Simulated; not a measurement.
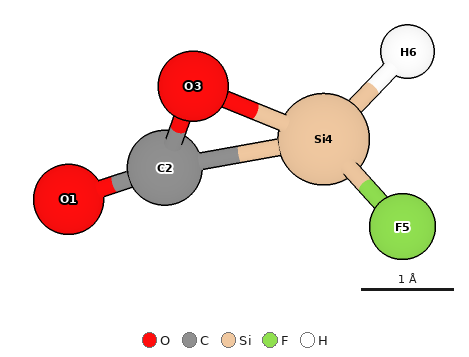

The input geometry (ball-and-stick view, seen at a tilt; atoms are numbered from 1 in the order of the input). Bond lengths as drawn: C–O 1.18 to 1.41 Å, C–Si 1.81 Å, F–Si 1.58 Å, H–Si 1.47 Å and O–Si 1.68 Å.

Run report: CHFO$_{2}$Si, molecular dynamics (part 1 of 2)

- system: CHFO$_{2}$Si
- method: RKS revPBE-d3bj/6-31G*

The geometry comes from this level: PBE0-D4/def2-TZVP. Figures and captions count atoms from 1; the log counts them from 0 in places.

### Input
```yaml
crystal:
  periodic: [false, false, false]
  atoms:
    - {symbol: O, position_ang: [0.021826, -2.278226, -0.379475]}
    - {symbol: C, position_ang: [0.057153, -1.123086, -0.163951]}
    - {symbol: O, position_ang: [1.163454, -0.302528, 0.121792]}
    - {symbol: Si, position_ang: [-0.224186, 0.640103, 0.105390]}
    - {symbol: F, position_ang: [-0.354381, 1.676254, -1.076355]}
    - {symbol: H, position_ang: [-0.621765, 1.323584, 1.346400]}
basis:
  gaussian: {orbitals: "6-31G*"}
hamiltonian: {xc: {name: revPBE}, dispersion: d3bj}
md: {timestep: 1 fs, n_steps: 50, ensemble: nve, temperature: 500, initial_velocities: maxwell_boltzmann, seed: 261}
```

Hardware: 2 threads of Arm Neoverse V1, 23 GiB of memory available, shared host.

Launched with:
```bash
dft run in.yaml --threads 2 --pin off --events-out ev --progress --plain --max-ram 4352MiB
```

### Output
```
Functional definition: revPBE
  name "revPBE"
  cite "Zhang & Yang, Phys. Rev. Lett. 80, 890 (1998) doi:10.1103/PhysRevLett.80.890"
  cite "Perdew, Burke & Ernzerhof, Phys. Rev. Lett. 77, 3865 (1996) doi:10.1103/PhysRevLett.77.3865"
  parameter kappa = 1.245
  parameter beta = 0.06672455060314922
  exchange = pbe_x(kappa = kappa, mu = beta*pi^2/3)
  correlation = pbe_c(beta = beta)
803 factors; their error is unknown
mean field evaluation 1: about -15731.6823 eV, gradient 6.0e1 eV
mean field evaluation 2: about -15685.2058 eV, gradient 1.6e2 eV
mean field evaluation 4: about -15737.7473 eV, gradient 1.5e1 eV
mean field evaluation 8: about -15738.1334 eV, gradient 9.1e-2 eV
mean field evaluation 16: about -15738.0686 eV, gradient 7.0e-5 eV
mean field -15738.06860358 eV, -578.3633535356 hartree, gradient 7.0e-5 eV, S^2 0.000000; 0 other end points of the search recorded, 0 dependent functions left out
the calculation of the forces begins
reference -15738.06864060 eV, -578.3633548961 hartree; 23, 23 occupied and 58, 58 virtual orbitals, 803 factors
md step     0: t =     0.00 fs  T =   500.0 K  F+E_penalty+E_count = -15738.33118618 eV  E_kin = 0.258520 eV  conserved = -15738.07266618 eV  (26 SCF iters)
these checks for a lower state are left out or cut short: starts, cluster_reference, orbital_swaps, neighbouring_geometries, increment
803 factors; their error is unknown
mean field -15738.03038075 eV, -578.3619488726 hartree, gradient 1.9e-5 eV, S^2 0.000000; 0 other end points of the search recorded, 0 dependent functions left out
the calculation of the forces begins
reference -15738.03041797 eV, -578.3619502402 hartree; 23, 23 occupied and 58, 58 virtual orbitals, 803 factors
md step     1: t =     1.00 fs  T =   429.9 K  F+E_penalty+E_count = -15738.29333915 eV  E_kin = 0.222295 eV  conserved = -15738.07104426 eV  (31 SCF iters, 3 dispersion substeps)
[... from here on the SCF iterations and repeated set-up lines of each step are left out, up to the last step ...]
md step     2: t =     2.00 fs  T =   365.0 K  F+E_penalty+E_count = -15738.25789342 eV  E_kin = 0.188717 eV  conserved = -15738.06917606 eV  (30 SCF iters, 3 dispersion substeps)
md step     3: t =     3.00 fs  T =   355.4 K  F+E_penalty+E_count = -15738.25258301 eV  E_kin = 0.183759 eV  conserved = -15738.06882397 eV  (30 SCF iters, 3 dispersion substeps)
md step     4: t =     4.00 fs  T =   410.1 K  F+E_penalty+E_count = -15738.28246372 eV  E_kin = 0.212049 eV  conserved = -15738.07041445 eV  (31 SCF iters, 3 dispersion substeps)
md step     5: t =     5.00 fs  T =   486.6 K  F+E_penalty+E_count = -15738.32398908 eV  E_kin = 0.251571 eV  conserved = -15738.07241858 eV  (31 SCF iters, 3 dispersion substeps)
md step     6: t =     6.00 fs  T =   528.6 K  F+E_penalty+E_count = -15738.34656991 eV  E_kin = 0.273314 eV  conserved = -15738.07325613 eV  (30 SCF iters, 3 dispersion substeps)
md step     7: t =     7.00 fs  T =   509.5 K  F+E_penalty+E_count = -15738.33610680 eV  E_kin = 0.263418 eV  conserved = -15738.07268923 eV  (31 SCF iters, 3 dispersion substeps)
md step     8: t =     8.00 fs  T =   441.9 K  F+E_penalty+E_count = -15738.29989953 eV  E_kin = 0.228498 eV  conserved = -15738.07140195 eV  (31 SCF iters, 3 dispersion substeps)
md step     9: t =     9.00 fs  T =   361.6 K  F+E_penalty+E_count = -15738.25710522 eV  E_kin = 0.186941 eV  conserved = -15738.07016413 eV  (31 SCF iters, 3 dispersion substeps)
md step    10: t =    10.00 fs  T =   304.3 K  F+E_penalty+E_count = -15738.22678962 eV  E_kin = 0.157319 eV  conserved = -15738.06947061 eV  (31 SCF iters, 3 dispersion substeps)
md step    11: t =    11.00 fs  T =   290.6 K  F+E_penalty+E_count = -15738.21979062 eV  E_kin = 0.150263 eV  conserved = -15738.06952746 eV  (31 SCF iters, 3 dispersion substeps)
md step    12: t =    12.00 fs  T =   318.9 K  F+E_penalty+E_count = -15738.23518947 eV  E_kin = 0.164883 eV  conserved = -15738.07030661 eV  (31 SCF iters, 3 dispersion substeps)
md step    13: t =    13.00 fs  T =   366.1 K  F+E_penalty+E_count = -15738.26081632 eV  E_kin = 0.189292 eV  conserved = -15738.07152385 eV  (31 SCF iters, 3 dispersion substeps)
md step    14: t =    14.00 fs  T =   397.4 K  F+E_penalty+E_count = -15738.27806986 eV  E_kin = 0.205486 eV  conserved = -15738.07258342 eV  (31 SCF iters, 3 dispersion substeps)
md step    15: t =    15.00 fs  T =   384.5 K  F+E_penalty+E_count = -15738.27152804 eV  E_kin = 0.198824 eV  conserved = -15738.07270385 eV  (32 SCF iters, 3 dispersion substeps)
md step    16: t =    16.00 fs  T =   326.9 K  F+E_penalty+E_count = -15738.24057861 eV  E_kin = 0.169038 eV  conserved = -15738.07154051 eV  (28 SCF iters, 3 dispersion substeps)
md step    17: t =    17.00 fs  T =   258.5 K  F+E_penalty+E_count = -15738.20355344 eV  E_kin = 0.133642 eV  conserved = -15738.06991188 eV  (32 SCF iters, 3 dispersion substeps)
md step    18: t =    18.00 fs  T =   223.7 K  F+E_penalty+E_count = -15738.18494359 eV  E_kin = 0.115655 eV  conserved = -15738.06928839 eV  (32 SCF iters, 3 dispersion substeps)
md step    19: t =    19.00 fs  T =   240.3 K  F+E_penalty+E_count = -15738.19429062 eV  E_kin = 0.124229 eV  conserved = -15738.07006141 eV  (32 SCF iters, 3 dispersion substeps)
md step    20: t =    20.00 fs  T =   288.4 K  F+E_penalty+E_count = -15738.22033669 eV  E_kin = 0.149100 eV  conserved = -15738.07123646 eV  (32 SCF iters, 3 dispersion substeps)
md step    21: t =    21.00 fs  T =   334.5 K  F+E_penalty+E_count = -15738.24484071 eV  E_kin = 0.172963 eV  conserved = -15738.07187800 eV  (32 SCF iters, 3 dispersion substeps)
md step    22: t =    22.00 fs  T =   357.8 K  F+E_penalty+E_count = -15738.25682252 eV  E_kin = 0.184982 eV  conserved = -15738.07184029 eV  (33 SCF iters, 3 dispersion substeps)
md step    23: t =    23.00 fs  T =   356.7 K  F+E_penalty+E_count = -15738.25579452 eV  E_kin = 0.184404 eV  conserved = -15738.07139099 eV  (32 SCF iters, 3 dispersion substeps)
md step    24: t =    24.00 fs  T =   342.9 K  F+E_penalty+E_count = -15738.24813225 eV  E_kin = 0.177309 eV  conserved = -15738.07082310 eV  (32 SCF iters, 3 dispersion substeps)
md step    25: t =    25.00 fs  T =   332.7 K  F+E_penalty+E_count = -15738.24240629 eV  E_kin = 0.172030 eV  conserved = -15738.07037625 eV  (32 SCF iters, 3 dispersion substeps)
md step    26: t =    26.00 fs  T =   338.8 K  F+E_penalty+E_count = -15738.24542229 eV  E_kin = 0.175176 eV  conserved = -15738.07024654 eV  (31 SCF iters, 3 dispersion substeps)
md step    27: t =    27.00 fs  T =   364.6 K  F+E_penalty+E_count = -15738.25906726 eV  E_kin = 0.188516 eV  conserved = -15738.07055125 eV  (31 SCF iters, 3 dispersion substeps)
md step    28: t =    28.00 fs  T =   401.1 K  F+E_penalty+E_count = -15738.27859372 eV  E_kin = 0.207371 eV  conserved = -15738.07122262 eV  (31 SCF iters, 3 dispersion substeps)
md step    29: t =    29.00 fs  T =   429.6 K  F+E_penalty+E_count = -15738.29398869 eV  E_kin = 0.222108 eV  conserved = -15738.07188079 eV  (30 SCF iters, 3 dispersion substeps)
md step    30: t =    30.00 fs  T =   433.5 K  F+E_penalty+E_count = -15738.29606427 eV  E_kin = 0.224157 eV  conserved = -15738.07190742 eV  (31 SCF iters, 3 dispersion substeps)
md step    31: t =    31.00 fs  T =   414.8 K  F+E_penalty+E_count = -15738.28547378 eV  E_kin = 0.214448 eV  conserved = -15738.07102538 eV  (31 SCF iters, 3 dispersion substeps)
md step    32: t =    32.00 fs  T =   398.0 K  F+E_penalty+E_count = -15738.27579371 eV  E_kin = 0.205765 eV  conserved = -15738.07002879 eV  (30 SCF iters, 3 dispersion substeps)
md step    33: t =    33.00 fs  T =   408.5 K  F+E_penalty+E_count = -15738.28141795 eV  E_kin = 0.211214 eV  conserved = -15738.07020407 eV  (32 SCF iters, 3 dispersion substeps)
md step    34: t =    34.00 fs  T =   441.4 K  F+E_penalty+E_count = -15738.29973854 eV  E_kin = 0.228229 eV  conserved = -15738.07150948 eV  (28 SCF iters, 3 dispersion substeps)
md step    35: t =    35.00 fs  T =   463.0 K  F+E_penalty+E_count = -15738.31189210 eV  E_kin = 0.239379 eV  conserved = -15738.07251281 eV  (32 SCF iters, 3 dispersion substeps)
md step    36: t =    36.00 fs  T =   445.7 K  F+E_penalty+E_count = -15738.30275348 eV  E_kin = 0.230460 eV  conserved = -15738.07229329 eV  (31 SCF iters, 3 dispersion substeps)
md step    37: t =    37.00 fs  T =   393.6 K  F+E_penalty+E_count = -15738.27473182 eV  E_kin = 0.203505 eV  conserved = -15738.07122649 eV  (31 SCF iters, 3 dispersion substeps)
md step    38: t =    38.00 fs  T =   334.7 K  F+E_penalty+E_count = -15738.24322758 eV  E_kin = 0.173032 eV  conserved = -15738.07019520 eV  (30 SCF iters, 3 dispersion substeps)
md step    39: t =    39.00 fs  T =   297.9 K  F+E_penalty+E_count = -15738.22377478 eV  E_kin = 0.154006 eV  conserved = -15738.06976838 eV  (31 SCF iters, 3 dispersion substeps)
md step    40: t =    40.00 fs  T =   296.2 K  F+E_penalty+E_count = -15738.22311848 eV  E_kin = 0.153124 eV  conserved = -15738.06999477 eV  (31 SCF iters, 3 dispersion substeps)
md step    41: t =    41.00 fs  T =   323.6 K  F+E_penalty+E_count = -15738.23795473 eV  E_kin = 0.167325 eV  conserved = -15738.07062942 eV  (31 SCF iters, 3 dispersion substeps)
md step    42: t =    42.00 fs  T =   361.6 K  F+E_penalty+E_count = -15738.25838363 eV  E_kin = 0.186963 eV  conserved = -15738.07142037 eV  (31 SCF iters, 3 dispersion substeps)
md step    43: t =    43.00 fs  T =   386.4 K  F+E_penalty+E_count = -15738.27196356 eV  E_kin = 0.199790 eV  conserved = -15738.07217348 eV  (31 SCF iters, 3 dispersion substeps)
md step    44: t =    44.00 fs  T =   376.6 K  F+E_penalty+E_count = -15738.26730814 eV  E_kin = 0.194726 eV  conserved = -15738.07258247 eV  (30 SCF iters, 3 dispersion substeps)
md step    45: t =    45.00 fs  T =   323.4 K  F+E_penalty+E_count = -15738.23934306 eV  E_kin = 0.167200 eV  conserved = -15738.07214290 eV  (30 SCF iters, 3 dispersion substeps)
md step    46: t =    46.00 fs  T =   243.8 K  F+E_penalty+E_count = -15738.19666895 eV  E_kin = 0.126033 eV  conserved = -15738.07063583 eV  (30 SCF iters, 3 dispersion substeps)
md step    47: t =    47.00 fs  T =   182.4 K  F+E_penalty+E_count = -15738.16329993 eV  E_kin = 0.094285 eV  conserved = -15738.06901457 eV  (32 SCF iters, 3 dispersion substeps)
md step    48: t =    48.00 fs  T =   182.7 K  F+E_penalty+E_count = -15738.16341755 eV  E_kin = 0.094445 eV  conserved = -15738.06897231 eV  (30 SCF iters, 3 dispersion substeps)
md step    49: t =    49.00 fs  T =   244.9 K  F+E_penalty+E_count = -15738.19737886 eV  E_kin = 0.126645 eV  conserved = -15738.07073337 eV  (31 SCF iters, 3 dispersion substeps)
these checks for a lower state are left out or cut short: starts, cluster_reference, orbital_swaps, neighbouring_geometries, increment
803 factors; their error is unknown
mean field -15737.97682593 eV, -578.3599807689 hartree, gradient 2.4e-5 eV, S^2 0.000000; 0 other end points of the search recorded, 0 dependent functions left out
the calculation of the forces begins
reference -15737.97686282 eV, -578.3599821247 hartree; 23, 23 occupied and 58, 58 virtual orbitals, 803 factors
803 factors; their error is unknown
mean field evaluation 416: about -15738.0418 eV, gradient 1.4e-1 eV
mean field -15737.97682593 eV, -578.3599807689 hartree, gradient 2.4e-5 eV, S^2 0.000000; 1 other end points of the search recorded, 0 dependent functions left out
the calculation of the forces begins
reference -15737.97686282 eV, -578.3599821247 hartree; 23, 23 occupied and 58, 58 virtual orbitals, 803 factors
md step    50: t =    50.00 fs  T =   321.6 K  F+E_penalty+E_count = -15738.23888684 eV  E_kin = 0.166292 eV  conserved = -15738.07259489 eV  (28 SCF iters, 3 dispersion substeps)
```

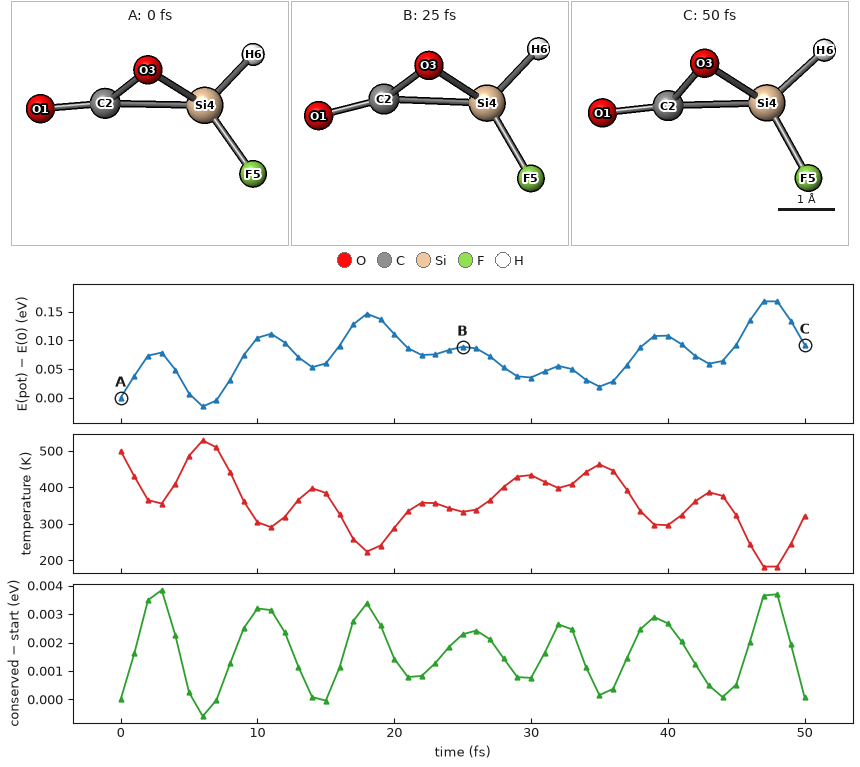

Frames of the molecular dynamics (ball-and-stick, seen at a tilt) above the curves, on which the letters mark them. The trajectory kept here has 51 frames over 50 fs. The temperature starts at 500 K, ranges from 182 to 529 K and averages 352 K over the second half. The potential energy ends 0.092 eV above its first value. The conserved quantity stays within 0.0044 eV. After an unweighted best fit of the last frame on the first, the root-mean-square displacement is 0.15 Å.

```
Total energy: -15738.23892373 eV, -578.3696126856 hartree
Atom 0 at    -0.007805    -2.234194    -0.447763 Å, force    -0.513806    -0.164200    -0.414556 eV/Å
Atom 1 at     0.085833    -1.059223    -0.215065 Å, force     0.696264    -1.753245     0.813925 eV/Å
Atom 2 at     1.221573    -0.369805     0.221498 Å, force    -0.638240     0.927521    -0.344988 eV/Å
Atom 3 at    -0.229899     0.670021     0.157120 Å, force     0.768243     0.351835    -0.550769 eV/Å
Atom 4 at    -0.406153     1.598888    -1.144980 Å, force    -0.007942     0.392065    -0.248944 eV/Å
Atom 5 at    -0.280727     1.556131     1.308910 Å, force    -0.304519     0.246023     0.745332 eV/Å
Dipole moment:    -0.275148     0.540179     0.313857 e Å
```

### Trajectory as extended XYZ (Å, eV, eV/Å), 31 of the 51 frames kept, from step=0 to step=50
```
6
Properties=species:S:1:pos:R:3:forces:R:3 step=0 time_fs=0.0 energy=-15738.33119 temperature=500.0
O     0.0218   -2.2782   -0.3795   -0.1721  -2.4347  -0.4678
C     0.0572   -1.1231   -0.1640   -0.4639   1.2358   0.1975
O     1.1635   -0.3025    0.1218    1.8480  -0.0668   0.2620
Si   -0.2242    0.6401    0.1054   -1.0826   0.0896   0.7480
F    -0.3544    1.6763   -1.0764   -0.0932   1.0029  -1.1010
H    -0.6218    1.3236    1.3464   -0.0363   0.1732   0.3613
6
Properties=species:S:1:pos:R:3:forces:R:3 step=2 time_fs=2.0 energy=-15738.25789 temperature=365.0
O     0.0218   -2.2657   -0.3891   -0.2331  -3.8322  -0.7386
C     0.0511   -1.1289   -0.1491   -0.4082   2.6657   0.4024
O     1.1700   -0.3073    0.1215    1.6583   0.1365   0.3438
Si   -0.2214    0.6399    0.1114   -0.6978  -0.3633  -0.4121
F    -0.3579    1.6739   -1.0828   -0.0364   0.7575  -0.9012
H    -0.6646    1.3190    1.2804   -0.2827   0.6358   1.3056
6
Properties=species:S:1:pos:R:3:forces:R:3 step=3 time_fs=3.0 energy=-15738.25258 temperature=355.4
O     0.0216   -2.2628   -0.3945   -0.2570  -3.8363  -0.7457
C     0.0475   -1.1288   -0.1413   -0.3363   2.6340   0.3730
O     1.1748   -0.3096    0.1216    1.4876   0.2408   0.3740
Si   -0.2204    0.6397    0.1143   -0.5842  -0.3191  -0.6424
F    -0.3597    1.6734   -1.0867   -0.0067   0.6093  -0.7695
H    -0.6896    1.3249    1.2643   -0.3035   0.6712   1.4106
6
Properties=species:S:1:pos:R:3:forces:R:3 step=5 time_fs=5.0 energy=-15738.32399 temperature=486.6
O     0.0207   -2.2635   -0.4067   -0.3048  -2.4820  -0.4278
C     0.0397   -1.1228   -0.1248   -0.0875   1.1081  -0.0226
O     1.1870   -0.3137    0.1226    1.0185   0.4249   0.4084
Si   -0.2190    0.6390    0.1195   -0.6707   0.4083  -0.2707
F    -0.3633    1.6731   -1.0957    0.0480   0.2918  -0.4641
H    -0.7473    1.3546    1.2705   -0.0035   0.2488   0.7767
```

Run time: the run behind this (6 atoms in its input) needed 57 s of wall time on 2 threads of Arm Neoverse V1. The machine was shared, and the program was a development build.
